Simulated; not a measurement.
# KCl (Sylvite): what the settings do to the optical spectrum

Aim: to see which settings the spectrum of KCl (Sylvite) depends on, and what each costs.

Calculated with an electronic-structure code; DFT, PBE, plane-wave PAW, default files, scalar-relativistic, independent-particle optical response without local fields.

In doubt: masses and optical values from hybrid runs of this build are listed as unsure, which bears on optical spectra.

## Step 1: The starting structure

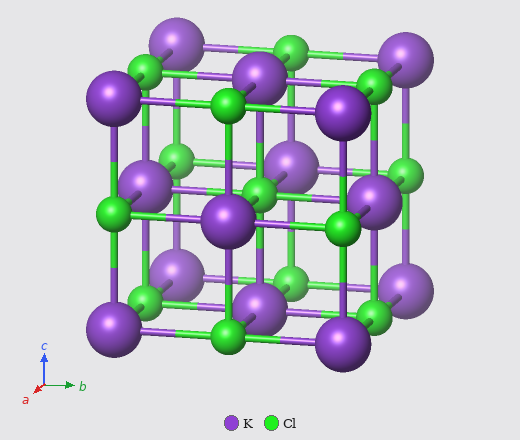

Start, viewed slightly off an axis; potassium purple, chlorine green. This picture shows the conventional cell, with its axes. Some periodic images of atoms are drawn too.

## Step 2: Spectrum

The spectrum is a sum over vertical transitions between filled and empty bands at the fixed density, so many empty bands are needed.

File input.yaml:

```yaml
crystal:
  lattice:
    - [0.0, 3.14647, 3.14647]
    - [3.14647, 0.0, 3.14647]
    - [3.14647, 3.14647, 0.0]
  atoms:
    - { symbol: K, position: [0.0, 0.0, 0.0] }
    - { symbol: Cl, position: [0.5, 0.5, 0.5] }
kpoints:
  mp_grid: { grid: [6, 6, 6] }
scf:
  occupations: { method: fixed }
hamiltonian:
  xc: pbe
  pseudopotentials: { kind: paw }
output:
  optics:
    e_range: [0, 20]
    de: 0.05
    sigma: 0.15
    nscf_kmesh: { grid: [8, 8, 8] }
    bands: { spectra_wanted_up_to: 20 }
```

Command:

```bash
dft run input.yaml --threads 4 --pin off --max-ram 8192MiB --backend cpu --events-out ev --progress --plain --runs-dir out
```

Numbers of over 12 decimals in the logs are rounded to 6 here.

Log:

```text
[...]
Crystal: 2 atoms, lattice volume = 62.302 Å³
Basis set: ecut = 420 eV, 1243 PW (Γ)
Bands: 12, of which v1, the nominal top of the filled ones, is band 8 counted from 1 (7 counted from 0)
[...]
Space group: Fm-3m (ITA 225), of the structure as read, at distance tolerance 4.0e-5 Å
k-points: 16 of 216
[...]
preconditioner: auto → none  [insulator: Δε(μ)=5.182 eV  Ē_g=15.282 eV  n_scr=14 (ndim 8)  ℏωp=17.6 eV  f_vac=0.081  ε∞_Penn≈2.3]
[...]
SCF 1 converged in 9 iterations: F = -2621.220070 eV  dr2 = 9.86e-13
[...]
SCF converged after 9 iterations
Free energy (F): -2621.220070 eV
[...]
Fermi energy:    0.853514 eV
[...]
(head of the table of spectra)
# eps_inf(xx yy zz) = 2.568194 2.568194 2.568194
# eps_inf_bands = all
# eps_inf_summed_bands(xx yy zz) = 2.558400 2.558400 2.558400
# eps_inf_completed(xx yy zz) = 2.568194 2.568194 2.568194
# k_sum = mesh_cells
# eps2_relative_error = 0.0006
# eps_inf_relative_error = 0.0041
# f_sum_n_eff(xx yy zz) = 12.160220 12.160220 12.160220 of n_electrons = 16.000000
# f_sum_n_eff_momentum_only(xx yy zz) = 14.981827 14.981827 14.981827
# n_bands = 35
# n_bands_set_by = photon_energy
# valid_up_to_ev = 27.441038
# evaluated_top_ev = 60.450000
# all_electron_strengths = true
# band_completion = completed
# lanczos_steps = 5
# wanted_up_to_ev = 20.000000
# change_inside_cells = 0.0001 (estimated)
```

The job ended after 2.9 s (4 threads of Intel Xeon Platinum 8559C (Emerald Rapids), shared host; peak memory 0.78 GiB; 10 s of CPU time).

Numbers from this step:

| Property | Result |
| --- | --- |
| electronic dielectric constant ε∞, mean over x, y and z (by symmetry where fewer were run) | 2.568 |
| absorption onset, first axis (α over 10⁴ cm⁻¹, or the direct gap if that lies higher) | 5.189 eV |
| main peak of Im epsilon, first axis | 10.19 eV |
| centre of weight of the strongest loss peak in the window | 11.98 eV |
| least direct gap on the mesh | 5.189 eV |
| bands summed | 35 |
| spectra valid up to | 27.44 eV |
| program's estimate of the k-sum error in Im epsilon | 0.06 % |
| electrons in the f-sum | 12.16 |

The Im ε, any direction has structure finer than the step of the table below, so its rows give means over 1 eV, whole bins alone (the curve runs from 0 to 20 eV). Peaks (eV: height): 8.0: 4.44, 10.2: 4.75, 15.8: 2.41, 18.8: 1.37.

Table of Im ε, any direction by photon energy; means over each step:

```
photon energy (eV)  Im ε, any direction
                 4                    0
                 5               0.0858
                 6                0.606
                 7                 1.79
                 8                 3.46
                 9                 1.79
                10                 3.38
                11                 2.81
                12                0.873
                13                0.942
                14                0.748
                15                0.987
                16                 1.69
                17                0.646
                18                0.852
                19                 1.10
```

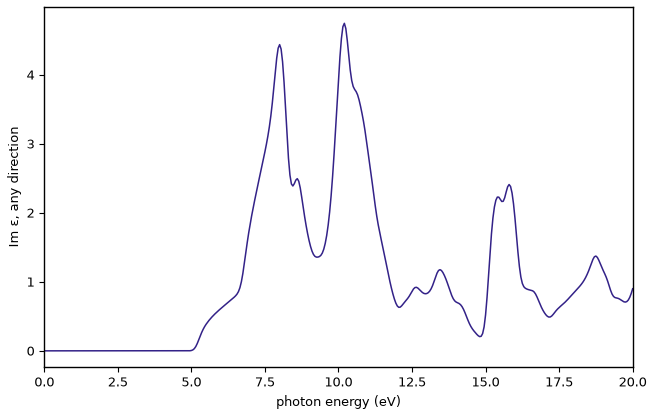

Im ε, any direction, plotted against photon energy.

## Step 3: Base functional on a coarse mesh, 6×6×6

To tell the functional's effect from that of the sum over k, the base functional is repeated as a sum at the points of a coarse mesh.

input.yaml, the sections that differ from step 2:

```yaml
kpoints:
  mp_grid: { grid: [5, 5, 5] }
scf:
  occupations: { method: fixed }
  n_extra_bands: 12
output:
  optics:
    e_range: [0, 12]
    de: 0.05
    sigma: 0.2
    nscf_kmesh: { grid: [6, 6, 6] }
    kdotp_interpolation: "off"
    bands: scf
# crystal, hamiltonian: as in step 2
```

Log:

```text
[...]
Crystal: 2 atoms, lattice volume = 62.302 Å³
Basis set: ecut = 420 eV, 1243 PW (Γ)
Bands: 20, of which v1, the nominal top of the filled ones, is band 8 counted from 1 (7 counted from 0)
[...]
k-points: 10 of 125
[...]
SCF 1 converged in 10 iterations: F = -2621.220056 eV  dr2 = 1.34e-14
[...]
SCF converged after 10 iterations
Free energy (F): -2621.220056 eV
[...]
Fermi energy:    0.853546 eV
[...]
(head of the table of spectra)
# eps_inf(xx yy zz) = 2.513493 2.513493 2.513493
# eps_inf_bands = summed_by_request
# eps_inf_summed_bands(xx yy zz) = 2.513493 2.513493 2.513493
# k_sum = mesh_points (output.optics.kdotp_interpolation: off)
# eps_inf_relative_error = 0.0136
# f_sum_n_eff(xx yy zz) = 10.943583 10.943583 10.943583 of n_electrons = 16.000000
# f_sum_n_eff_momentum_only(xx yy zz) = 13.099210 13.099210 13.099210
# n_bands = 20
# valid_up_to_ev = 14.769033
# evaluated_top_ev = 46.450000
# all_electron_strengths = true
```

Run time: 0.78 s. Hardware: 4 threads; peak memory 0.5 GiB; 2.1 s of CPU time.

Numbers from this step:

- electronic dielectric constant ε∞, mean over x, y and z (by symmetry where fewer were run): 2.513
- bands summed: 20
- spectra valid up to: 14.77 eV
- electrons in the f-sum: 10.94

The sum runs over mesh points 0.29 Å⁻¹ apart with no interpolation, so peaks are partly noise of the mesh and static values carry its error.

The runs together. The Im ε by photon energy; read off at these points:

```
photon energy (eV)  base run  base functional on a coarse mesh, 6×6×6
               4.0         0                                        0
               5.0   0.00494                                   0.0841
               6.0     0.613                                     1.39
               7.0      1.84                                     2.22
               8.0      4.44                                     4.71
               9.0      1.60                                     1.10
              10.0      3.93                                     4.13
              10.2      4.75                                     5.58
              11.0      2.89                                     2.45
              12.0     0.650                                    0.551
              13.0     0.830                                        -
              13.4      1.16                                        -
              14.0     0.707                                        -
              15.0     0.521                                        -
              15.8      2.41                                        -
              16.0      1.92                                        -
              17.0     0.552                                        -
              18.0     0.842                                        -
              18.8      1.35                                        -
              19.0      1.16                                        -
              20.0     0.899                                        -
```

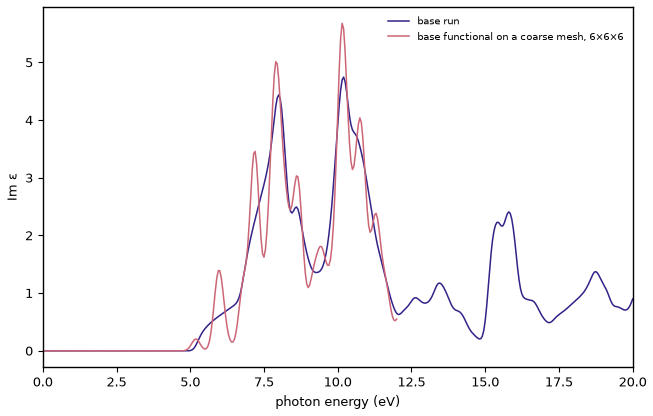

Im ε against photon energy.

ε∞ goes from 2.57 to 2.51 and the least direct gap stays at 5.19 eV, in 27 % of the base run's time. The lines are 0.2 eV wide here and 0.15 eV there, which moves peaks by itself. This run lacks the estimate for the higher bands; the summed bands alone gave 2.56 in the other.

## Step 4: Hybrid HSE06

With a share of exact exchange the empty bands move up; the electron-hole attraction is still left out at this level.

This step: DFT, HSE06, plane-wave PAW, default files, scalar-relativistic, independent-particle optical response without local fields.

Edit input.yaml of step 3 so:

```diff
@@ -14,3 +14,3 @@
 hamiltonian:
-  xc: pbe
+  xc: hse06
   pseudopotentials: { kind: paw }
@@ -22,3 +22,2 @@
     nscf_kmesh: { grid: [6, 6, 6] }
-    kdotp_interpolation: "off"
     bands: scf
```

Log:

```text
[...]
Crystal: 2 atoms, lattice volume = 62.302 Å³
Basis set: ecut = 420 eV, 1243 PW (Γ)
Bands: 20, of which v1, the nominal top of the filled ones, is band 8 counted from 1 (7 counted from 0)
[...]
k-points: 10 of 125
[...]
SCF 3 converged in 6 iterations: F = -2622.888464 eV  dr2 = 1.39e-12
[...]
SCF 4 converged in 2 iterations: F = -2622.888464 eV  dr2 = 7.76e-12
[...]
Free energy (F): -2622.888464 eV
[...]
Fermi energy:    -0.132889 eV
[...]
(head of the table of spectra)
# eps_inf(xx yy zz) = 2.246933 2.246933 2.246933
# eps_inf_bands = summed_by_request
# eps_inf_summed_bands(xx yy zz) = 2.246933 2.246933 2.246933
# k_sum = mesh_points (a hybrid's exchange is known at the k-points alone)
# f_sum_n_eff(xx yy zz) = 12.075616 12.075616 12.075616 of n_electrons = 16.000000
# f_sum_n_eff_momentum_only(xx yy zz) = 11.358869 11.358869 11.358869
# n_bands = 20
# valid_up_to_ev = 14.857401
# evaluated_top_ev = 50.800000
# all_electron_strengths = true
```

Wall time 90 s (4 threads); peak memory 1.2 GiB.

Numbers from this step:

```
electronic dielectric constant ε∞, mean over x, y and z (by symmetry where fewer were run) : 2.247
least direct gap on the mesh                                                               : 6.499 eV
spectra valid up to                                                                        : 14.86 eV
electrons in the f-sum                                                                     : 12.08
```

The sum runs over mesh points 0.29 Å⁻¹ apart with no interpolation, so peaks are partly noise of the mesh and static values carry its error.

The Im ε has structure finer than the step of the table below, so its rows give means over 0.5 eV, whole bins alone (the curve runs from 0 to 12 eV). Peaks (eV: height): yardstick 6.00: 1.39, 7.20: 3.46, 7.90: 5.01, 10.15: 5.68, 10.75: 4.04; hybrid HSE06 7.30: 1.19, 8.55: 3.15, 9.30: 4.88, 10.10: 2.65, 11.80: 5.05.

The runs together. Im ε against photon energy; means over each step:

```
photon energy (eV)  yardstick  hybrid HSE06
               4.5     1.5e-4             0
               5.0     0.0967             0
               5.5      0.135             0
               6.0       1.01       0.00476
               6.5      0.420         0.108
               7.0       2.32         0.358
               7.5       2.34         0.659
               8.0       4.19         0.611
               8.5       2.72          2.37
               9.0       1.47          2.39
               9.5       1.66          3.44
              10.0       3.90          2.31
              10.5       3.76          1.23
              11.0       2.80          1.30
              11.5       1.71          2.74
```

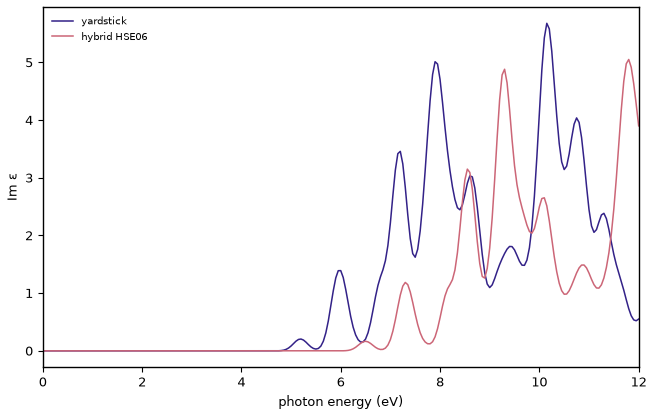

Im ε against photon energy.

Against “base functional on a coarse mesh, 6×6×6”: ε∞ goes from 2.51 to 2.25 and the least direct gap goes from 5.19 to 6.50 eV, at 115 times that run's time.

## Step 5: Functional LDA

The cell stays as it is, so only the potential changes with the functional.

This step: DFT, LDA, plane-wave PAW, default files, scalar-relativistic, independent-particle optical response without local fields.

File input.yaml:

```yaml
crystal:
  lattice:
    - [0.0, 3.14647, 3.14647]
    - [3.14647, 0.0, 3.14647]
    - [3.14647, 3.14647, 0.0]
  atoms:
    - { symbol: K, position: [0.0, 0.0, 0.0] }
    - { symbol: Cl, position: [0.5, 0.5, 0.5] }
kpoints:
  mp_grid: { grid: [6, 6, 6] }
scf:
  occupations: { method: fixed }
hamiltonian:
  xc: lda
  pseudopotentials: { kind: paw }
output:
  optics:
    e_range: [0, 20]
    de: 0.05
    sigma: 0.15
    nscf_kmesh: { grid: [8, 8, 8] }
    bands: { spectra_wanted_up_to: 20 }
```

Log:

```text
[...]
Crystal: 2 atoms, lattice volume = 62.302 Å³
Basis set: ecut = 420 eV, 1243 PW (Γ)
Bands: 12, of which v1, the nominal top of the filled ones, is band 8 counted from 1 (7 counted from 0)
[...]
k-points: 16 of 216
[...]
SCF 1 converged in 7 iterations: F = -2544.249649 eV  dr2 = 7.00e-12
[...]
SCF converged after 7 iterations
Free energy (F): -2544.249649 eV
[...]
Fermi energy:    0.587236 eV
[...]
(head of the table of spectra)
# eps_inf(xx yy zz) = 2.684774 2.684774 2.684774
# eps_inf_bands = all
# eps_inf_summed_bands(xx yy zz) = 2.674872 2.674872 2.674872
# eps_inf_completed(xx yy zz) = 2.684774 2.684774 2.684774
# k_sum = mesh_cells
# eps2_relative_error = 0.0006
# eps_inf_relative_error = 0.0041
# f_sum_n_eff(xx yy zz) = 12.126689 12.126689 12.126689 of n_electrons = 16.000000
# f_sum_n_eff_momentum_only(xx yy zz) = 15.046068 15.046068 15.046068
# n_bands = 35
# n_bands_set_by = photon_energy
# valid_up_to_ev = 27.087570
# evaluated_top_ev = 59.800000
# all_electron_strengths = true
# band_completion = completed
# lanczos_steps = 5
# wanted_up_to_ev = 20.000000
# change_inside_cells = 0.0001 (estimated)
```

The job ended after 2.8 s (4 threads; peak memory 0.77 GiB).

Numbers from this step:

```
electronic dielectric constant ε∞, mean over x, y and z (by symmetry where fewer were run) : 2.685
absorption onset, first axis (α over 10⁴ cm⁻¹, or the direct gap if that lies higher)      : 4.743 eV
main peak of Im epsilon, first axis                                                        : 9.950 eV
centre of weight of the strongest loss peak in the window                                  : 11.83 eV
least direct gap on the mesh                                                               : 4.743 eV
bands summed                                                                               : 35
spectra valid up to                                                                        : 27.09 eV
electrons in the f-sum                                                                     : 12.13
```

The Im ε has structure finer than the step of the table below, so its rows give means over 1 eV, whole bins alone (the curve runs from 0 to 20 eV). Peaks (eV: height): base run 8.0: 4.44, 10.2: 4.75, 15.8: 2.41, 18.8: 1.37; functional LDA 7.6: 4.58, 9.9: 4.70, 15.7: 2.42.

The runs together. Im ε against photon energy; means over each step:

```
photon energy (eV)  base run  functional LDA
                 4         0          5.9e-5
                 5    0.0858           0.335
                 6     0.606           0.884
                 7      1.79            2.82
                 8      3.46            3.20
                 9      1.79            1.59
                10      3.38            3.99
                11      2.81            2.26
                12     0.873           0.814
                13     0.942           0.925
                14     0.748           0.519
                15     0.987            1.09
                16      1.69            1.62
                17     0.646           0.803
                18     0.852            1.04
                19      1.10           0.864
```

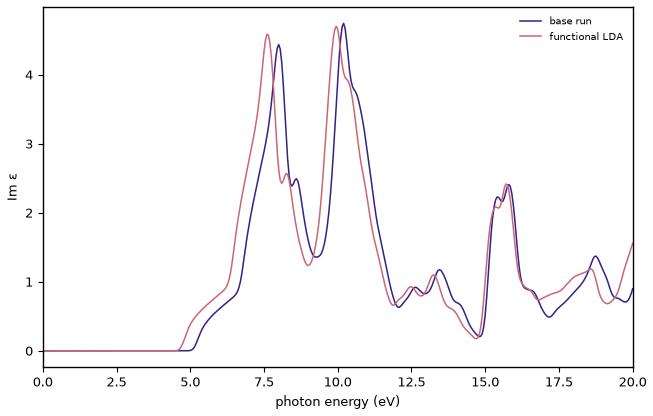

Im ε, plotted against photon energy.

ε∞ goes from 2.57 to 2.68, the least direct gap goes from 5.19 to 4.74 eV, the onset goes from 5.19 to 4.74 eV and the main peak goes from 10.2 to 9.95 eV, at about the same cost.

## Step 6: Functional r2SCAN

r2SCAN is a meta-GGA; through the kinetic-energy density it tends to open gaps somewhat over a GGA.

This step: DFT, r2SCAN, plane-wave PAW, default files, scalar-relativistic, independent-particle optical response without local fields.

Edit input.yaml of step 5 so:

```diff
@@ -13,3 +13,3 @@
 hamiltonian:
-  xc: lda
+  xc: r2scan
   pseudopotentials: { kind: paw }
```

Log:

```text
[...]
Crystal: 2 atoms, lattice volume = 62.302 Å³
Basis set: ecut = 500 eV, 1591 PW (Γ), exchange–correlation on 144×144×144 points (64 copies of the dense FFT grid, shifted against one another)
Bands: 12, of which v1, the nominal top of the filled ones, is band 8 counted from 1 (7 counted from 0)
[...]
k-points: 16 of 216
[...]
SCF 1 converged in 8 iterations: F = -2630.473115 eV  dr2 = 5.52e-13
[...]
SCF converged after 8 iterations
Free energy (F): -2630.473115 eV
[...]
Fermi energy:    0.434040 eV
[...]
(head of the table of spectra)
# eps_inf(xx yy zz) = 2.430981 2.430981 2.430981
# eps_inf_bands = all
# eps_inf_summed_bands(xx yy zz) = 2.421302 2.421302 2.421302
# eps_inf_completed(xx yy zz) = 2.430981 2.430981 2.430981
# k_sum = mesh_cells
# eps2_relative_error = 0.0007
# eps_inf_relative_error = 0.0043
# f_sum_n_eff(xx yy zz) = 12.802098 12.802098 12.802098 of n_electrons = 16.000000
# f_sum_n_eff_momentum_only(xx yy zz) = 14.239599 14.239599 14.239599
# n_bands = 35
# n_bands_set_by = photon_energy
# valid_up_to_ev = 29.028063
# evaluated_top_ev = 63.250000
# all_electron_strengths = true
# band_completion = completed
# lanczos_steps = 5
# wanted_up_to_ev = 20.000000
# change_inside_cells = 0.0001 (estimated)
```

It took 5.1 s on 4 threads; peak memory 0.95 GiB; 19 s of CPU time.

Numbers from this step:

| Quantity | Value |
| --- | --- |
| electronic dielectric constant ε∞, mean over x, y and z (by symmetry where fewer were run) | 2.431 |
| absorption onset, first axis (α over 10⁴ cm⁻¹, or the direct gap if that lies higher) | 5.826 eV |
| main peak of Im epsilon, first axis | 11.01 eV |
| centre of weight of the strongest loss peak in the window | 12.82 eV |
| least direct gap on the mesh | 5.826 eV |
| spectra valid up to | 29.03 eV |
| program's estimate of the k-sum error in Im epsilon | 0.07 % |
| electrons in the f-sum | 12.80 |

[end of part 1 of 2]

[Logs are printed without paths, hosts, clocks, repeated set-up lines and the standing remarks that a program may print on its own settings, such as how far it seeks lower states.]

[Hosts, paths, dates, database ids (printed as entryN), source tags and the programs' standing remarks are cut or masked in the printed files.]
